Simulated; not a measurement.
# Polarisability and absorbance of two-dimensional MgBr2 (model structure)

A sheet has no bulk dielectric constant, so the results for MgBr2 (model structure) are given per area. The cell was made here by substitution or stacking, whether or not such a phase is known.

Method: DFT, PBE, plane-wave PAW, default files, scalar-relativistic, independent-particle optical response without local fields.

### Step 1. The structure

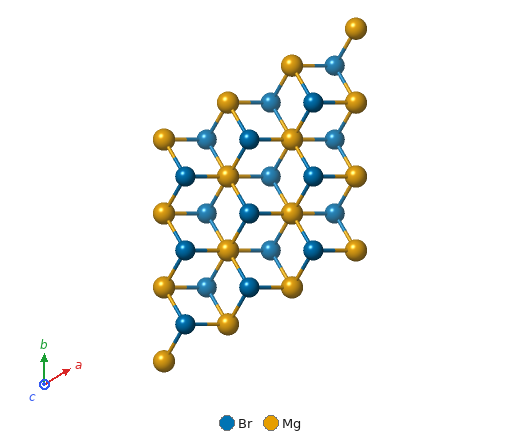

The cell as given, from above (bromine blue, magnesium orange). 3×3×1 cells are drawn. Some periodic images of atoms are drawn too.

The cell holds 3 atoms: 2 Br and 1 Mg. Its edges and angles: a = 3.893 Å, b = 3.893 Å, c = 29.846 Å, α = 90.0°, β = 90.0°, γ = 60.0°. All Mn replaced by Mg in a single layer of MnBr2. Vacuum lies along c. The height across the vacuum is the one that the program set for its solve, not the one typed.

### Step 2. Relaxation

The structure was built or cut out here, so it is relaxed before any spectrum is computed.

This step: DFT, PBE, plane-wave PAW, default files, scalar-relativistic, relaxation.

File input.yaml:

```yaml
crystal:
  lattice:
    - [3.89290179, 0.0, 0.0]
    - [1.94645089, 3.37135184, 0.0]
    - [0.0, 0.0, 19.00877751]
  atoms:
    - { symbol: Br, position: [0.66666667, 0.66666667, 0.42048234] }
    - { symbol: Br, position: [0.33333333, 0.33333333, 0.57951766] }
    - { symbol: Mg, position: [0.0, 0.0, 0.5] }
  periodic: [true, true, false]
kpoints:
  mp_grid: { grid: [7, 7, 1] }
scf:
  occupations: { method: fermi_dirac, width: 0.05 }
hamiltonian:
  xc: pbe
  pseudopotentials: { kind: paw }
output:
  forces: true
  stress: true
relax:
  f_tol: 0.02
  max_steps: 50
  cell: {}
```

On the command line:

```bash
$ dft run input.yaml --threads 4 --pin off --max-ram 8192MiB --backend cpu --events-out ev --progress --plain --runs-dir out
```

Numbers of over 12 decimals in the logs are rounded to 6 here.

What it wrote:

```text
Warning: crystal.periodic: the lattice vector that does not repeat stood 0.000° off the slab's normal, 19.009 Å along it as the deck builds it. The run solves the slab on a vector along the normal, 29.846 Å long, with every atom where it was (on the deck's vector they left 15.99 Å outside them, and the widest stretch free of ions among them is 1.51 Å). A fractional position that the run reports is one of the run's ce [...]
crystal.periodic: the lattice vector that does not repeat stood 0.000° off the slab's normal, 19.009 Å along it as the deck builds it. The run solves the slab on a vector along the normal, 29.846 Å long, with every atom where it was (on the deck's vector they left 15.99 Å outside them, and the widest stretch free of ions among them is 1.51 Å). A fractional position that the run reports is one of the run's cell, which [...]
Engine: dft, x86_64-unknown-linux-gnu
Pseudopotentials: kind: paw
Pseudopotential: Br, paw, valence charge 7, recommended cutoff 420 eV (normal), Br.paw
Pseudopotential: Mg, paw, valence charge 10, recommended cutoff 420 eV (normal), Mg.paw
Functional definition: PBE
  parameter kappa = 0.804
  parameter beta = 0.066725
  exchange = pbe_x(kappa = kappa, mu = beta*pi^2/3)
  correlation = pbe_c(beta = beta)
Crystal: 3 atoms, lattice volume = 391.711 Å³
Basis set: ecut = 420 eV, 7791 PW (Γ), exchange–correlation on 54×54×400 points (8 copies of the dense FFT grid, shifted against one another)
Bands: 16, of which v1, the nominal top of the filled ones, is band 12 counted from 1 (11 counted from 0)
Symmetry: 12 space group operations
Space group: P-3m1 (ITA 164), of the structure as read, at distance tolerance 7.3e-5 Å
k-points: 8 of 49
Non-local potential: Br, projectors of the file, l = 0: 2, l = 1: 2, l = 2: 2
Non-local potential: Mg, projectors of the file, l = 0: 3, l = 1: 2, l = 2: 1
PAW form: soft (Blöchl's): semilocal exchange-correlation on the pseudo side does not see the compensation charge
PAW one-centre angular grid: Br, 110 points (default); XC on 64 Gauss nodes
PAW one-centre angular grid: Mg, 110 points (default); XC on 64 Gauss nodes
Initial density: superposition of atomic densities (neutral atoms: chi_scale 0, normalization atom), corrected by the library's trained network
Initial wavefunctions: pseudopotential atomic-orbital guess
Functional: x = pbe(κ = 0.804, μ = 0.219515), c = pbe(β = 0.066725)
SCF iter   1: F=—  HF=-7494.684466 eV  |F-HF|=—  |Δ(HF+E_count)|=         —  Δρ=3.11e-4  dr2=5.27e-4  ethr=1.77e-3  ⟨swp⟩=14.9  Hψ=1213  notcnv=0
preconditioner: auto → none  [insulator: Δε(μ)=4.730 eV  Ē_g=11.480 eV  σ=0.050 eV  W_gap=1.00  n_scr=16 (ndim 8)  ℏωp=7.5 eV  f_vac=0.766  D(μ)=0.00/eV (n_scr^D=0)  ε∞_Penn≈1.4]
SCF iter   2: F=—  HF=-7494.685840 eV  |F-HF|=—  |Δ(HF+E_count)|=   1.37e-3  Δρ=2.17e-4  dr2=5.00e-4  ethr=2.19e-6  ⟨swp⟩=4.2  Hψ=438  notcnv=0
SCF iter   3: F=—  HF=-7494.685772 eV  |F-HF|=—  |Δ(HF+E_count)|=   6.74e-5  Δρ=1.02e-4  dr2=3.16e-5  ethr=2.08e-6  ⟨swp⟩=2.0  Hψ=172  notcnv=0
SCF iter   4: F=—  HF=-7494.685831 eV  |F-HF|=—  |Δ(HF+E_count)|=   5.86e-5  Δρ=3.33e-5  dr2=5.82e-6  ethr=1.32e-7  ⟨swp⟩=3.2  Hψ=262  notcnv=0
SCF iter   5: F=—  HF=-7494.685835 eV  |F-HF|=—  |Δ(HF+E_count)|=   3.89e-6  Δρ=1.25e-5  dr2=3.61e-7  ethr=2.42e-8  ⟨swp⟩=2.1  Hψ=179  notcnv=0
SCF iter   6: F=-7494.685837 eV  HF=-7494.685837 eV  |F-HF|=5.08e-8  |Δ(HF+E_count)|=   1.69e-6  Δρ=3.13e-6  dr2=8.75e-8  ethr=4.17e-10  ⟨swp⟩=7.0  Hψ=590  notcnv=0
SCF 1 converged in 6 iterations: F = -7494.685837 eV  dr2 = 8.75e-8
  greatest PAW one-centre occupation: 1.000 electrons in one spin orbital (limit 2), on the Mg atom at site 2 (counted from 0), in its partial waves of l = 0
relax step   1: F+E_penalty+E_count = -7494.68583651 eV  Δ(F+E_penalty+E_count) = +0.000e0 eV  max|allowed force component| = 4.511e-2 eV/Å  Δτ_max = 0.0000 Å  P = -0.192 N/m  Ω = 391.711 Å³  fix = [c, alpha, beta]  reactions: c +0.000 N/m  (6 SCF iters, dr2 threshold 1.00e-7 eV, accepted)
Crystal: 3 atoms, lattice volume = 391.099 Å³
Basis set: ecut = 420 eV, 7767 PW (Γ), exchange–correlation on 54×54×400 points (8 copies of the dense FFT grid, shifted against one another)
Initial density: handed on by an earlier stage of this run
Initial wavefunctions: those handed on with the density
iter 1 solved again at ethr=1.85e-6 eV; its pass at ethr=3.10e-3 eV (dr2=4.44e-4 eV) is discarded
SCF iter   1: F=—  HF=-7494.686226 eV  |F-HF|=—  |Δ(HF+E_count)|=         —  Δρ=2.14e-4  dr2=4.87e-4  ethr=1.85e-6  ⟨swp⟩=3.8  Hψ=1034  notcnv=0
preconditioner: auto → none  [insulator: Δε(μ)=4.776 eV  Ē_g=11.515 eV  σ=0.050 eV  W_gap=1.00  n_scr=16 (ndim 8)  ℏωp=7.5 eV  f_vac=0.768  D(μ)=0.00/eV (n_scr^D=0)  ε∞_Penn≈1.4]
SCF iter   2: F=—  HF=-7494.686115 eV  |F-HF|=—  |Δ(HF+E_count)|=   1.11e-4  Δρ=1.04e-4  dr2=1.10e-4  ethr=1.85e-6  ⟨swp⟩=2.1  Hψ=182  notcnv=0
SCF iter   3: F=—  HF=-7494.686065 eV  |F-HF|=—  |Δ(HF+E_count)|=   5.03e-5  Δρ=5.09e-5  dr2=9.18e-6  ethr=4.57e-7  ⟨swp⟩=2.5  Hψ=188  notcnv=0
SCF iter   4: F=—  HF=-7494.686063 eV  |F-HF|=—  |Δ(HF+E_count)|=   1.24e-6  Δρ=1.02e-5  dr2=2.86e-7  ethr=3.83e-8  ⟨swp⟩=2.5  Hψ=209  notcnv=0
SCF iter   5: F=-7494.686063 eV  HF=-7494.686063 eV  |F-HF|=1.74e-8  |Δ(HF+E_count)|=   9.27e-8  Δρ=2.03e-6  dr2=2.81e-8  ethr=5.30e-10  ⟨swp⟩=7.0  Hψ=601  notcnv=0
SCF 2 converged in 5 iterations: F = -7494.686063 eV  dr2 = 2.81e-8
relax step   2: F+E_penalty+E_count = -7494.68606337 eV  Δ(F+E_penalty+E_count) = -2.269e-4 eV  max|allowed force component| = 3.949e-2 eV/Å  Δτ_max = 0.0139 Å  P = -0.016 N/m  Ω = 391.099 Å³  energy of the carried Pulay correction = +7.539e-6 eV  fix = [c, alpha, beta]  reactions: c -0.000 N/m  (5 SCF iters, dr2 threshold 1.27e-7 eV, accepted)
Crystal: 3 atoms, lattice volume = 390.542 Å³
Basis set: ecut = 420 eV, 7743 PW (Γ), exchange–correlation on 54×54×400 points (8 copies of the dense FFT grid, shifted against one another)
iter 1 solved again at ethr=3.53e-7 eV; its pass at ethr=3.10e-3 eV (dr2=8.46e-5 eV) is discarded
SCF iter   1: F=—  HF=-7494.686456 eV  |F-HF|=—  |Δ(HF+E_count)|=         —  Δρ=1.10e-4  dr2=9.86e-5  ethr=3.53e-7  ⟨swp⟩=4.4  Hψ=1061  notcnv=0
preconditioner: auto → none  [insulator: Δε(μ)=4.767 eV  Ē_g=11.504 eV  σ=0.050 eV  W_gap=1.00  n_scr=16 (ndim 8)  ℏωp=7.5 eV  f_vac=0.767  D(μ)=0.00/eV (n_scr^D=0)  ε∞_Penn≈1.4]
SCF iter   2: F=—  HF=-7494.686429 eV  |F-HF|=—  |Δ(HF+E_count)|=   2.71e-5  Δρ=5.01e-5  dr2=2.00e-5  ethr=3.53e-7  ⟨swp⟩=2.0  Hψ=173  notcnv=0
SCF iter   3: F=—  HF=-7494.686425 eV  |F-HF|=—  |Δ(HF+E_count)|=   4.74e-6  Δρ=2.55e-5  dr2=2.89e-6  ethr=8.33e-8  ⟨swp⟩=2.4  Hψ=177  notcnv=0
SCF iter   4: F=—  HF=-7494.686424 eV  |F-HF|=—  |Δ(HF+E_count)|=   4.07e-7  Δρ=8.76e-6  dr2=2.60e-7  ethr=1.20e-8  ⟨swp⟩=3.0  Hψ=220  notcnv=0
SCF iter   5: F=-7494.686424 eV  HF=-7494.686424 eV  |F-HF|=1.39e-10  |Δ(HF+E_count)|=   1.18e-8  Δρ=1.64e-6  dr2=9.71e-9  ethr=4.06e-10  ⟨swp⟩=6.9  Hψ=558  notcnv=0
SCF 3 converged in 5 iterations: F = -7494.686424 eV  dr2 = 9.71e-9
relax step   3: F+E_penalty+E_count = -7494.68642422 eV  Δ(F+E_penalty+E_count) = -3.609e-4 eV  max|allowed force component| = 1.986e-3 eV/Å  Δτ_max = 0.0076 Å  P = -0.050 N/m  Ω = 390.542 Å³  energy of the carried Pulay correction = +1.441e-5 eV  fix = [c, alpha, beta]  reactions: c -0.000 N/m  (5 SCF iters, dr2 threshold 9.75e-8 eV, accepted)
[...]
relax step   4: F+E_penalty+E_count = -7494.68647783 eV  Δ(F+E_penalty+E_count) = -5.361e-5 eV  max|allowed force component| = 2.026e-3 eV/Å  Δτ_max = 0.0017 Å  P = -0.026 N/m  Ω = 389.959 Å³  energy of the carried Pulay correction = +2.161e-5 eV  fix = [c, alpha, beta]  reactions: c -0.000 N/m  (5 SCF iters, dr2 threshold 3.74e-9 eV, accepted)
Initial wavefunctions: pseudopotential atomic-orbital guess (no wavefunctions were taken with the density)
iter 1 solved again at ethr=7.08e-6 eV; its pass at ethr=3.10e-3 eV (dr2=1.70e-3 eV) is discarded
SCF iter   1: F=—  HF=-7494.686470 eV  |F-HF|=—  |Δ(HF+E_count)|=         —  Δρ=2.57e-6  dr2=8.56e-9  ethr=7.08e-6  ⟨swp⟩=4.1  Hψ=1600  notcnv=0
eigensolver tolerance schedule: the retry pair's looser diagonalisation over-reported the residual by 198667.33 of it (diagonalisation noise at an unbounded share of the residual, at the tolerance the schedule requests for it); recorded, not acted on — ethr = c·dr2/N_el stays at c = 1.0e-1
preconditioner: auto → none  [insulator: Δε(μ)=4.765 eV  Ē_g=11.505 eV  σ=0.050 eV  W_gap=1.00  n_scr=16 (ndim 8)  ℏωp=7.5 eV  f_vac=0.767  D(μ)=0.00/eV (n_scr^D=0)  ε∞_Penn≈1.4]
SCF iter   2: F=—  HF=-7494.686451 eV  |F-HF|=—  |Δ(HF+E_count)|=   1.93e-5  Δρ=1.53e-6  dr2=5.19e-9  ethr=3.57e-11  ⟨swp⟩=7.1  Hψ=538  notcnv=0
SCF iter   3: F=—  HF=-7494.686451 eV  |F-HF|=—  |Δ(HF+E_count)|=  3.67e-10  Δρ=9.94e-7  dr2=1.15e-9  ethr=2.16e-11  ⟨swp⟩=2.4  Hψ=179  notcnv=0
SCF iter   4: F=—  HF=-7494.686451 eV  |F-HF|=—  |Δ(HF+E_count)|=  8.36e-10  Δρ=4.87e-7  dr2=3.89e-10  ethr=4.79e-12  ⟨swp⟩=2.4  Hψ=186  notcnv=0
SCF iter   5: F=—  HF=-7494.686451 eV  |F-HF|=—  |Δ(HF+E_count)|=  2.18e-10  Δρ=1.39e-7  dr2=2.59e-11  ethr=1.62e-12  ⟨swp⟩=2.4  Hψ=194  notcnv=0
SCF iter   6: F=-7494.686451 eV  HF=-7494.686451 eV  |F-HF|=9.09e-13  |Δ(HF+E_count)|=  4.55e-11  Δρ=2.92e-8  dr2=9.83e-13  ethr=1.00e-12  ⟨swp⟩=8.5  Hψ=717  notcnv=0
SCF 5 converged in 6 iterations: F = -7494.686451 eV  dr2 = 9.83e-13
relax step   5: F+E_penalty+E_count = -7494.68645096 eV  Δ(F+E_penalty+E_count) = +2.687e-5 eV  max|allowed force component| = 2.016e-3 eV/Å  Δτ_max = 0.0000 Å  P = -0.025 N/m  Ω = 389.959 Å³  fix = [c, alpha, beta]  reactions: c -0.000 N/m  stress off target by 2.55e-2 N/m on what of the cell is left free  SCF on the basis re-selected at this cell (its energy is not comparable with the rows above)  (6 SCF iters)
basis re-selected at this cell: Δ(F+E_penalty+E_count) = +2.687e-5 eV, ΔP = +0.000 N/m vs the last step (what re-selecting the basis moved, of the pressure what is left beyond the Pulay correction that the steps carried, after the strain that the cell walked since its last selection, with what the two solves' SCF thresholds leave and, on support functions, any second-order correction that the steps lacked; it is no m [...]
SCF converged after 6 iterations
Free energy (F): -7494.686451 eV
Harris-Foulkes:  -7494.686451 eV  (|F-HF|=9.09e-13)
Internal energy: -7494.686451 eV  (E = F + TS)
E sigma→0 (E₀):  -7494.686451 eV
Fermi energy:    -5.002847 eV
--- Per-component energies (eV) ---
  E_band       = -639.912180
  E_kinetic    = 343.233223
  E_local      = -26068.645545  (includes V_loc(G=0)·N_el)
  E_nonlocal   = 235.965959
  E_hartree    = 12573.532068
  E_xc         = -558.417832
  E_vxc        = -245.074960  (∫ρ·V_xc dr)
  E_paw        = -4786.294027  (= ΣΔE_a)
  E_vpaw       = -52.454982  (= ΣTr[D̂ρ^β])
  E_aug_tail   = -0.000007  (compensation charges beyond the density's cutoff)
  E_ewald      = 10765.939709
  E_smearing   = -0.000000  (= −TS)
  E_closure    = -0.000000  (closes the sum)
  Σ components = -7494.686451   (vs F -7494.686451, Δ=0.00e0)
--- Forces (eV/Å), atoms counted from 1 ---
  atom   1  Br     0.00000000     0.00000000     0.00201586
  atom   2  Br    -0.00000000    -0.00000000    -0.00201586
  atom   3  Mg     0.00000000    -0.00000000     0.00000000
  max |Σ_I F_I| component: 3.70e-17 eV/Å
--- 2D stress c σ (N/m, compression-positive) ---
       -0.025485      -0.000000       0.000000
       -0.000000      -0.025485       0.000000
        0.000000       0.000000      -0.000000
  P = ½ c Tr σ = -0.0255 N/m
--- Relaxed structure (4 steps of the walk, 4 accepted, 1 SCFs on fresh bases) ---
  F+E_penalty+E_count = -7494.68645096 eV   max|allowed force component| = 2.016e-3 eV/Å   (the final SCF, on the basis selected at the relaxed cell)
  cell:  # Å, volume = 389.9590 Å³
    - [3.884187, 2.8802887719809076e-9, 0]
    - [1.942093, 3.363804, 0]
    - [0, 0, 29.846134]
  atoms:
    - { symbol: Br, position: [0.666667, 0.666667, 0.267956] }
    - { symbol: Br, position: [0.333333, 0.333333, 0.368936] }
    - { symbol: Mg, position: [0, 0, 0.318446] }
```

It took 5.3 s on 4 threads of AMD EPYC 7R13 (Zen 3), shared host; peak memory 0.61 GiB; 14 s of CPU time.

With the open boundary the program solves in a cell lengthened to 29.8 Å along the normal; volumes below are of that cell.

The steps of the relaxation:

| step | energy less that of the first step (eV) | largest force component (eV/Å) | volume (Å³) |
| --- | --- | --- | --- |
| 1 | 0.0000 | 0.0451 | 391.71 |
| 2 | -0.0002 | 0.0395 | 391.10 |
| 3 | -0.0006 | 0.0020 | 390.54 |
| 4 | -0.0006 | 0.0020 | 389.96 |
| 5* | -0.0006 | 0.0020 | 389.96 |

Relaxation steps marked * repeat the geometry before them on a plane-wave basis chosen anew for their cell, so energy and pressure can jump there.

Forces are held to the 12 operations that the run works with; a distortion that breaks them can't arise in this run.

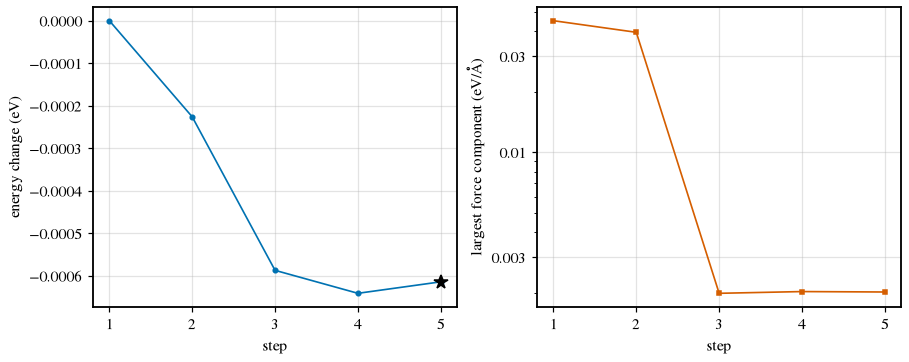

Energy and largest force along the relaxation. Stars mark steps on a basis chosen anew.

| cell as run | before | after | change |
| --- | --- | --- | --- |
| a (Å) | 3.893 | 3.884 | -0.2 % |
| b (Å) | 3.893 | 3.884 | -0.2 % |

Final coordinates:

```xyz
3
Lattice="3.8842 0.0000 0.0000 1.9421 3.3638 0.0000 0.0000 0.0000 29.8461" Properties=species:S:1:pos:R:3
Br    3.8842    2.2425    7.9974
Br    1.9421    1.1213   11.0113
Mg    0.0000    0.0000    9.5044
```

The relaxation ends with a largest force component of 0.0020 eV/Å.

(Continued in part 2 of 2.)

[Logs are printed without paths, hosts, clocks, repeated set-up lines and the standing remarks that a program may print on its own settings, such as how far it seeks lower states.]

[Hosts, paths, dates, database ids (printed as entryN), source tags and the programs' standing remarks are cut or masked in the printed files.]
